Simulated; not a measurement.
# Phonon-limited resistivity of LaC2 (I4/mmm), part 2 of 3

Aim: how strongly do electrons couple to phonons in LaC2 (I4/mmm), and what resistivity does that give?

DFT PBEsol, scalar-relativistic, plane waves, PAW; PAW set soft_1.

So far. Step 3 (Relaxing cell and atoms): The largest force is now 0.0018 eV/Å and the largest stress component 0.0037 GPa. Step 4 (Relaxing tightly for phonons): The largest force is now 5.5e-5 eV/Å and the largest stress component 0.0074 GPa, small enough for phonons. The relaxed cell has a = 3.892, c = 6.530 Å (conventional setting).

## Step 5: Coupling and resistivity: q 3×3×3, k 9×9×9, scattering 12×12×12

Phonons, couplings and the Boltzmann equation in one run.

File input.yaml:

```yaml
crystal:
  lattice:
    - [-1.9459221729, 1.9459221729, 3.264841067]
    - [1.9459221729, -1.9459221729, 3.264841067]
    - [1.9459221729, 1.9459221729, -3.264841067]
  atoms:
    - { symbol: La, position: [0.0, 0.0, 0.0] }
    - { symbol: C, position: [0.4009557731, 0.4009557731, 0.0] }
    - { symbol: C, position: [0.5990442269, 0.5990442269, 0.0] }
kpoints:
  mp_grid: { grid: [9, 9, 9] }
hamiltonian:
  xc: pbesol
  pseudopotentials: { kind: paw, paw: { folder: soft_1 }, xc_functional: pbe }
scf:
  occupations: { method: methfessel_paxton, width: 0.2 }
output:
  eigenvalues: true
phonons:
  method: dfpt
  qmesh: [3, 3, 3]
  temperatures: { t_max: 1000, t_step: 50 }
  qpath:
    path:
      - [0.0, 0.0, 0.0]
      - [0.0, 0.0, 0.5]
      - [0.25, 0.25, 0.25]
      - [0.0, 0.5, 0.0]
      - [0.0, 0.0, 0.0]
      - [0.5, 0.5, -0.5]
    npoints: 6
  electrical_resistivity:
    mesh: [12, 12, 12]
    temperatures: [20.0, 50.0, 80.0, 100.0, 150.0, 200.0, 273.0, 300.0, 400.0, 500.0, 600.0, 800.0]
  superconductivity: { mesh: [12, 12, 12] }
```

Started as:

```
dft run input.yaml --threads 16 --pin off --max-ram 92160MiB --backend cuda --events-out ev --progress --plain --runs-dir out --max-vram 78GiB
```

Numbers of over 12 decimals in the logs are rounded to 6 here.

What it wrote:

```text
[...]
Crystal: 3 atoms, lattice volume = 49.451 Å³
Basis set: ecut = 420 eV, 967 PW (Γ), exchange–correlation on 60×60×60 points (8 copies of the dense FFT grid, shifted against one another)
Bands: 14, of which v1, the nominal top of the filled ones, is band 10 counted from 1 (9 counted from 0)
Symmetry: 16 space group operations
k-points: 75 of 729
[...]
SCF iter   1: F=—  HF=-6655.942580 eV  |F-HF|=—  |Δ(HF+E_count)|=         —  Δρ=6.93e-2  dr2=2.30e0  ethr=3.10e-3  ⟨swp⟩=4.1  Hψ=4605  notcnv=0
[...]
SCF iter   2: F=—  HF=-6655.392699 eV  |F-HF|=—  |Δ(HF+E_count)|=   5.50e-1  S|Δr|=    0.00e0  Δρ=3.51e-2  dr2=5.03e-1  ethr=3.10e-3  ⟨swp⟩=2.1  Hψ=2397  notcnv=0
[...]
SCF iter  10: F=-6655.230490 eV  HF=-6655.230490 eV  |F-HF|=5.46e-12  |Δ(HF+E_count)|=  6.37e-12  S|Δr|=    0.00e0  Δρ=1.28e-7  dr2=9.70e-12  ethr=1.00e-12  ⟨swp⟩=5.8  Hψ=7173  notcnv=0
SCF 1 converged in 10 iterations: F = -6655.230490 eV  dr2 = 9.70e-12
[...]
phonons: the bands overlap, so this run is a metal and interpolates without the dipole-dipole term. If the crystal is really an insulator or semiconductor, its LO-TO splitting is missing
[...]
NSCF: frozen V_eff on 75 k-points, pencils in batches of 32, up to order 56
[...]
NSCF: frozen V_eff on 75 k-points
[...]
DFPT response loops at q = (0, 0, 0) (fractional): preconditioner auto → Kerker (q_TF=auto, 2.326 Å⁻¹) (partly filled bands, converged f_vac=0.000); β = 1.00, the filter's whole step (`scf.mixing.beta` (0.50) is not read by the response loops under this deck's `scf.mixing.preconditioner`; to damp them name `kerker` or `kerker_dos`, under which they read `scf.mixing.beta`, and type it under 1.00, their step now; both keys bind the ground state too); Anderson in place of MSR1; while a model of the screening serves, it and β = 1 on shorter waves in the place of filter and β
[...]
SCF 2 converged in 10 iterations: F = -6655.230490 eV  dr2 = 9.72e-12
[...]
SCF converged after 10 iterations
[...]
mean free path at 50 K (of a tensor a third of its trace): 218 nm by what each carries, 171 by the Fermi surface alone
  Hall coefficient in a weak field at 50 K (a third of the trace): -3.271e-10 m³/C (as a tensor it moves by 3.8 % between the two finest meshes); by each state's relaxation time: -3.109e-10 m³/C; by a constant relaxation time: -2.732e-10 m³/C
[...]
the resistivity times a path that all electrons share, by the Fermi surface of the deck's mesh alone (a third of the trace): 1.310e-15 Ω·m²
  not converged in the mesh (λ; λ_tr; the resistivity at 20 K by 91.28 %; the resistivity at 50 K by 46.42 %; the resistivity at 80 K by 40.46 %; the resistivity at 100 K by 39.04 %; the resistivity at 150 K by 37.53 %; the resistivity at 200 K by 37.05 %; the resistivity at 273 K by 37.01 %; the resistivity at 300 K by 37.08 %; the resistivity at 400 K by 37.46 %; the resistivity at 500 K by 37.67 %; the resistivity [...]
  vibrations of 27 cells: unjudged by the run; compare a larger repeat
  the changes of the potential over all sites missed a rigid shift's by 0.00 % (the site terms' by 0.00 %)
--- Superconductivity: potentials and phonons of a 3×3×3 supercell ---
           mesh         λ    ħω_log (meV)  μ* declared at (meV)
       12×12×12    0.4897          20.907               41.846
          6×6×6    0.5803          20.838               42.201
          3×3×3    0.3837          23.933               43.448
  λ by the species' shares of the modes' patterns: La 0.2505, C 0.2391
  with the Fermi level up to 205.0 meV (the hardest mode) off, states and modes as they are: density of states 0.4103 to 0.5528 /eV of one spin and cell, λ 0.3818 to 0.5251
  transition temperature on the deck's mesh (K), isotropic and anisotropic, restricted to the Fermi surface (FSR) and over the full bandwidth (FBW), and the last with the density of states resolved in a narrower window:
        μ*   McMillan   Allen–Dynes      iso. FSR      iso. FBW    aniso. FSR    aniso. FBW  narrow window
      0.08      3.630         3.730         3.137         3.136         3.577         3.584          3.586
      0.10      2.711         2.779         2.281         2.269         2.670         2.664          2.670
      0.12      1.935         1.979         1.603         1.583         1.940         1.923          1.932
      0.13      1.601         1.636         1.325         1.301         1.636         1.613          1.623
      0.14      1.304         1.331         1.084         1.057         1.368         1.341          1.352
      0.16      0.817         0.832         0.700         0.671         0.931         0.901          0.912
      0.20      0.233         0.237         0.246         0.222         0.382         0.353          0.363
  isotope coefficients −∂ln Tc/∂ln M under μ* = 0.13, the force constants as they are, of the isotropic transitions restricted to the Fermi surface and over the full bandwidth: La 0.336 and 0.337, C -0.001 and -0.000
  gaps at the Fermi level over the full bandwidth under μ* = 0.1, 0.666 K: 0.238 to 0.556 meV
[...]
not converged in the mesh (λ, the transition temperature): between neighbouring meshes, the two finest first, λ moves by 18.51 % and 33.88 % and the anisotropic transition temperature over the full bandwidth at μ* = 0.13 by 105.24 % and 87.36 %; converged means that the two finest part by at most 2.00 % and 5.00 %
  vibrations of 27 cells: unjudged by the run; compare a larger repeat
[...]
```

Wall time 30 s (1 × NVIDIA GB200 with 16 threads of Arm Neoverse V2, shared host); peak memory 3.4 GiB.

Reading the cycles: dr2 is the Hartree energy of the density residual (eV), the measure of convergence; HF is the Harris–Foulkes estimate of the energy, which meets the free energy F at convergence.

This step gave:

```yaml
zero_point_energy: 0.2174 eV/cell
share_of_imaginary_modes_in_the_plain_interpolation_between_solved_wavevectors: 0
highest_frequency_solved_or_plainly_interpolated: 1653 cm⁻¹
debye_temperature_second_moment: 1092 K
resistivity_at_300_k: 17.21 μΩ cm, mean of the axes
coupling_constant_lambda: 0.4897
density_of_states_at_the_fermi_level: 0.5199 states/eV a spin and cell
log_mean_phonon_energy_omega_log: 20.91 meV
transport_coupling_constant_lambda_tr: 0.5224, 0.5224, 0.4662 (xx, yy, zz)
drude_plasma_energy: 5.24, 5.24, 6.269 eV (xx, yy, zz)
resistivity_times_mean_free_path: 14.62, 14.62, 10.05 × 10⁻¹⁶ Ω m² (xx, yy, zz)
second_moment_phonon_energy_omega: 41.85 meV
```

Some points of the scattering mesh along the symmetry lines, up to three branches each (those of largest λ), at most 39 rows; the frequencies are those of the scattering step, which can differ from the solved and plainly interpolated ones; single rows converge slowly. Mode couplings:

```tsv
q1	q2	q3	branch	ħω (meV)	λ_q	half width (meV)
0	0	0.4167	4	32.86	0.0752	0.133
0	0	0.4167	7	40.89	0.0914	0.249
0	0	0.4167	8	42.79	0.0748	0.224
0.1667	0.3333	0.1667	2	13.25	0.125	0.0359
0.1667	0.3333	0.1667	3	15.08	0.0451	0.0167
0.1667	0.3333	0.1667	5	35.11	0.043	0.0865
0	0.3333	0	1	9.75	0.0616	0.00957
0	0.3333	0	2	13.42	0.155	0.0457
0	0.3333	0	6	42.69	0.0786	0.234
0.0833	0.0833	-0.0833	1	1.14	0.266	5.67e-4
0.0833	0.0833	-0.0833	2	1.14	0.266	5.67e-4
0.0833	0.0833	-0.0833	3	8.25	0.0493	0.00548
0.5	0.5	-0.5	3	16.86	0.115	0.0535
0.5	0.5	-0.5	6	38.12	0.156	0.37
0.5	0.5	-0.5	7	38.12	0.156	0.37
```

The self-energy step met imaginary modes, so this run fell back to plain Fourier phonons and is not comparable with runs that kept it. By its own test the run is not converged in the mesh. λ = 0.490 and 17.2 μΩ cm at 300 K. The run's own test puts 37 % between its two finest meshes on the component of the resistivity at 300 K that moves most, so it is not converged. By the run's own test λ moves by 19 % between its two finest scattering meshes.

## Step 6: Resistivity: q 3×3×3, k 9×9×9, scattering 16×16×16

The next rung changes the scattering mesh, which samples the Fermi surface.

Changes to input.yaml since step 5:

```diff
@@ -32,4 +32,4 @@
   electrical_resistivity:
-    mesh: [12, 12, 12]
+    mesh: [16, 16, 16]
     temperatures: [20.0, 50.0, 80.0, 100.0, 150.0, 200.0, 273.0, 300.0, 400.0, 500.0, 600.0, 800.0]
-  superconductivity: { mesh: [12, 12, 12] }
+  superconductivity: { mesh: [16, 16, 16] }
```

What it wrote:

```text
[...]
Crystal: 3 atoms, lattice volume = 49.451 Å³
Basis set: ecut = 420 eV, 967 PW (Γ), exchange–correlation on 60×60×60 points (8 copies of the dense FFT grid, shifted against one another)
Bands: 14, of which v1, the nominal top of the filled ones, is band 10 counted from 1 (9 counted from 0)
Symmetry: 16 space group operations
k-points: 75 of 729
[...]
0.16      0.641         0.653         0.557         0.551         0.748         0.740          0.745
      0.20      0.159         0.161         0.177         0.173         0.282         0.277          0.281
[...]
not converged in the mesh (the transition temperature): between neighbouring meshes, the two finest first, λ moves by 1.32 % and 0.33 % and the anisotropic transition temperature over the full bandwidth at μ* = 0.13 by 5.18 % and 3.43 %; converged means that the two finest part by at most 2.00 % and 5.00 %
  vibrations of 27 cells: unjudged by the run; compare a larger repeat
[...]
[key lines of the parts left out:]
SCF converged after 10 iterations
```

It took 41 s on 1 × NVIDIA GB200 with 16 threads; peak memory 3.5 GiB.

This step gave:

- resistivity at 300 K: 16.51 μΩ cm, mean of the axes
- coupling constant λ: 0.4724
- density of states at the Fermi level: 0.4975 states/eV a spin and cell
- log mean phonon energy ħω_log: 21.19 meV
- transport coupling constant λ_tr: 0.5021, 0.5021, 0.4521 (xx, yy, zz)
- Drude plasma energy: 5.26, 5.26, 6.329 eV (xx, yy, zz)
- resistivity times mean free path: 14.71, 14.71, 10.03 × 10⁻¹⁶ Ω m² (xx, yy, zz)
- second-moment phonon energy ħω₂: 41.71 meV

The Eliashberg function α²F has structure finer than the step of the table below, so its rows give means over 20 meV, whole bins alone (the curve runs from 0.801 to 204 meV). Peaks (meV: height): α²F 13.6: 0.308, 36.0: 0.353, 42.4: 0.572, 196.2: 0.346; α²F tr 13.6: 0.392, 36.0: 0.318, 42.4: 0.577, 196.2: 0.502.

Table of Eliashberg function α²F by phonon energy; means over each step:

```tsv
phonon energy (meV)	α²F	α²F tr
20	0.0611	0.0728
40	0.215	0.213
60	0	0
```

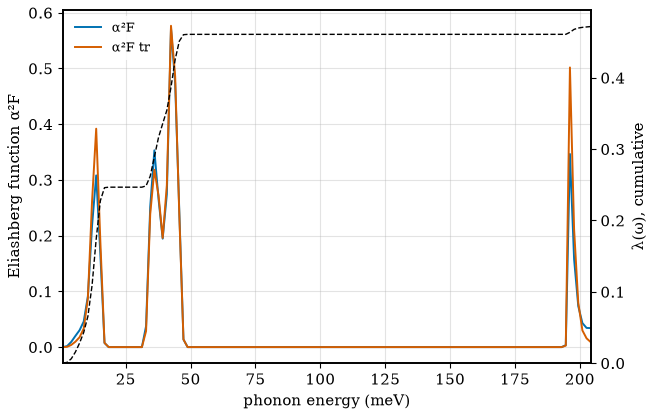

Eliashberg function α²F, plotted against phonon energy. The dashed line is the running λ.

The self-energy step met imaginary modes, so this run fell back to plain Fourier phonons and is not comparable with runs that kept it. By its own test the run is not converged in the mesh. λ = 0.472 and 16.5 μΩ cm at 300 K, against 0.490 and 17.2 in the run with q 3×3×3, k 9×9×9, scattering 12×12×12 (-3.5 % and -4.1 %). The run's own test puts 10 % between its two finest meshes on the component of the resistivity at 300 K that moves most, more than that change.

## Step 7: Resistivity: q 4×4×4, k 12×12×12, scattering 20×20×20

The next rung changes the q mesh, which sets the reach of the force constants and couplings; the k mesh of the density and its response; the scattering mesh, which samples the Fermi surface.

Changes to input.yaml since step 6:

```diff
@@ -10,3 +10,3 @@
 kpoints:
-  mp_grid: { grid: [9, 9, 9] }
+  mp_grid: { grid: [12, 12, 12] }
 hamiltonian:
@@ -20,3 +20,3 @@
   method: dfpt
-  qmesh: [3, 3, 3]
+  qmesh: [4, 4, 4]
   temperatures: { t_max: 1000, t_step: 50 }
@@ -32,4 +32,4 @@
   electrical_resistivity:
-    mesh: [16, 16, 16]
+    mesh: [20, 20, 20]
     temperatures: [20.0, 50.0, 80.0, 100.0, 150.0, 200.0, 273.0, 300.0, 400.0, 500.0, 600.0, 800.0]
-  superconductivity: { mesh: [16, 16, 16] }
+  superconductivity: { mesh: [20, 20, 20] }
```

What it wrote:

```text
[the first part of the log is left out]
SCF 2 converged in 10 iterations: F = -6655.232367 eV  dr2 = 8.30e-12
[...]
SCF converged after 10 iterations
[...]
--- Band table (eV; the first three rows and the last of 163) ---
  k-point 0: bands = ["-21.7249", "-5.2283", "-5.2283", "-5.0981", "-4.1333", "5.7000", "5.7483", "7.4387", "7.4387", "10.4653", "10.4653", "11.1238", "12.5850", "13.2522"]
  k-point 1: bands = ["-21.7154", "-5.5228", "-5.2650", "-5.1140", "-3.7937", "5.6371", "5.7685", "7.0498", "7.4050", "10.2080", "10.7656", "11.3958", "12.7214", "13.2427"]
  k-point 2: bands = ["-21.6895", "-5.9333", "-5.3638", "-5.1579", "-3.3286", "5.5211", "5.7314", "6.5560", "7.3618", "9.6603", "11.5149", "12.0393", "12.9516", "13.1122"]
  k-point 162: bands = ["-21.6538", "-5.9152", "-5.4059", "-5.4059", "-4.0501", "5.2729", "7.2678", "7.2678", "7.9623", "9.8348", "13.0167", "13.0497", "13.0772", "13.0772"]
--- Phonons (Γ-DFPT): 4 representative perturbations + reference (Σ response iterations 24) ---
  ASR residual: 5.720e-5 → 0.000e0 eV/Å²; symmetrization residual: 6.453e-13 eV/Å²
  ASR residual per site (eV/Å²): 9.00e-7 5.72e-5 5.72e-5
  Γ frequencies (cm⁻¹): 0.00 0.00 0.00 287.74 287.74 336.98 361.21 361.21 1653.11
--- Phonons (arbitrary-q DFPT): 13 irreducible q on the 4×4×4 mesh ---
  q = [0.0000, 0.0000, 0.0000] (star 1, of the zone-centre solve; hermiticity 1.98e-14, symmetrization 2.93e-15): -0.00 0.00 0.00 287.74 287.74 336.98 361.21 361.21 1653.11
  q = [0.0000, 0.0000, 0.2500] (star 4, 4 solved perturbations in 2466 linear systems a pass and spin channel, the states on 510 of 1728 k-point pairs; hermiticity 3.08e-13, symmetrization 7.02e-15): 50.26 65.65 105.76 274.97 313.24 315.56 336.01 347.08 1634.65
  q = [0.0000, 0.0000, -0.5000] (star 2, 4 solved perturbations in 1316 linear systems a pass and spin channel, the states on 280 of 1728 k-point pairs; hermiticity 3.88e-14, symmetrization 5.97e-15): 82.71 101.20 129.23 263.24 299.71 320.11 323.46 350.11 1611.44
  q = [0.0000, 0.2500, 0.0000] (star 8, 6 solved perturbations in 4680 linear systems a pass and spin channel, the states on 936 of 1728 k-point pairs; hermiticity 1.61e-12, symmetrization 2.40e-15): 65.01 91.29 94.86 287.61 291.34 347.75 356.48 364.56 1628.48
  q = [0.0000, 0.2500, 0.2500] (star 16, 6 solved perturbations in 8640 linear systems a pass and spin channel, the states on 1728 of 1728 k-point pairs; hermiticity 5.74e-13, symmetrization 4.87e-16): 102.86 105.89 118.78 280.00 295.52 338.42 352.43 360.89 1592.02
  q = [0.0000, -0.5000, 0.0000] (star 4, 6 solved perturbations in 2380 linear systems a pass and spin channel, the states on 476 of 1728 k-point pairs; hermiticity 5.90e-13, symmetrization 2.04e-15): 88.36 105.71 128.94 291.13 311.07 343.11 346.88 378.82 1584.50
  q = [0.0000, -0.5000, 0.2500] (star 8, 4 solved perturbations in 4536 linear systems a pass and spin channel, the states on 936 of 1728 k-point pairs; hermiticity 8.43e-13, symmetrization 5.36e-15): 78.89 98.68 123.26 272.57 298.28 352.70 373.55 380.11 1588.25
  q = [0.2500, 0.2500, 0.2500] (star 2, 4 solved perturbations in 1236 linear systems a pass and spin channel, the states on 262 of 1728 k-point pairs; hermiticity 1.27e-13, symmetrization 3.35e-15): 108.32 108.32 118.70 270.77 270.77 371.89 382.49 382.49 1581.46
  q = [0.2500, 0.2500, -0.2500] (star 2, 4 solved perturbations in 1392 linear systems a pass and spin channel, the states on 294 of 1728 k-point pairs; hermiticity 1.81e-12, symmetrization 6.63e-15): 38.33 38.33 126.66 277.94 277.94 369.20 369.20 372.80 1615.33
  q = [0.2500, -0.5000, -0.5000] (star 8, 6 solved perturbations in 4680 linear systems a pass and spin channel, the states on 936 of 1728 k-point pairs; hermiticity 3.40e-13, symmetrization 2.93e-15): 84.28 94.56 125.02 282.83 287.97 336.80 336.96 353.72 1586.17
  q = [0.2500, -0.2500, 0.2500] (star 4, 6 solved perturbations in 2550 linear systems a pass and spin channel, the states on 510 of 1728 k-point pairs; hermiticity 1.10e-12, symmetrization 2.11e-15): 76.00 89.55 124.07 298.89 300.85 312.25 326.98 343.04 1607.48
  q = [0.2500, -0.2500, -0.5000] (star 4, 4 solved perturbations in 2466 linear systems a pass and spin channel, the states on 510 of 1728 k-point pairs; hermiticity 1.23e-13, symmetrization 3.51e-15): 102.26 107.50 109.07 294.09 296.30 304.60 331.56 334.92 1585.76
  q = [-0.5000, -0.5000, -0.5000] (star 1, 4 solved perturbations in 769 linear systems a pass and spin channel, the states on 163 of 1728 k-point pairs; hermiticity 5.72e-13, symmetrization 3.80e-15): 84.40 84.40 115.75 286.81 286.81 302.15 302.15 304.96 1572.95
  sum rule: each row above includes the acoustic sum rule's correction from the zone centre's row sums; it moved no ω² by more than (1.14 cm⁻¹)²
  mesh force constants: q→R imaginary residual 3.78e-19; ASR residual 5.720e-5 → 0.000e0 eV/Å²; symmetrization residual 2.132e-14 eV/Å²
  interpolated dispersion: 31 rows × 9 modes
  density of states and harmonic sums: on the 20×20×24 q-mesh, interpolated from the force constants of a 4×4×4 supercell (no non-analytic term)
  largest difference from the sums on the solved wave vectors: F 1.32e-2 eV, S 1.73e-5 and C_V 4.01e-6 eV/K
  zero-point energy: 0.218036 eV/cell   skipped modes (ω ≤ 0): 3   left out of the sums: 3.47e-5 of the cell's modes: C_V's classical limit lies that fraction below 3 k_B per atom; for a crystal, a wire or a layer, F and S can be off by more, and a phonons.interpolated_qmesh denser along its periods is the remedy for the sampling
```

Run time: 47 s. Hardware: 1 × NVIDIA GB200 with 16 threads; peak memory 7 GiB.

The run ended with an error.

The program's message: “electrical resistivity: the phonon self-energy gives or leaves a mode of imaginary frequency on the scattering mesh, on its own coarse k mesh or nearer the zone's centre than that mesh's first points: …”

The self-energy step leaves a mode imaginary somewhere between the solved wavevectors, and the run stops; that can be an artefact of the interpolation at long waves.

(Part 2 of 3 ends here.)

[Logs are printed without paths, hosts, clocks, repeated set-up lines and the standing remarks that a program may print on its own settings, such as how far it seeks lower states.]

[Hosts, paths, dates, database ids (printed as entryN), source tags and the programs' standing remarks are cut or masked in the printed files.]
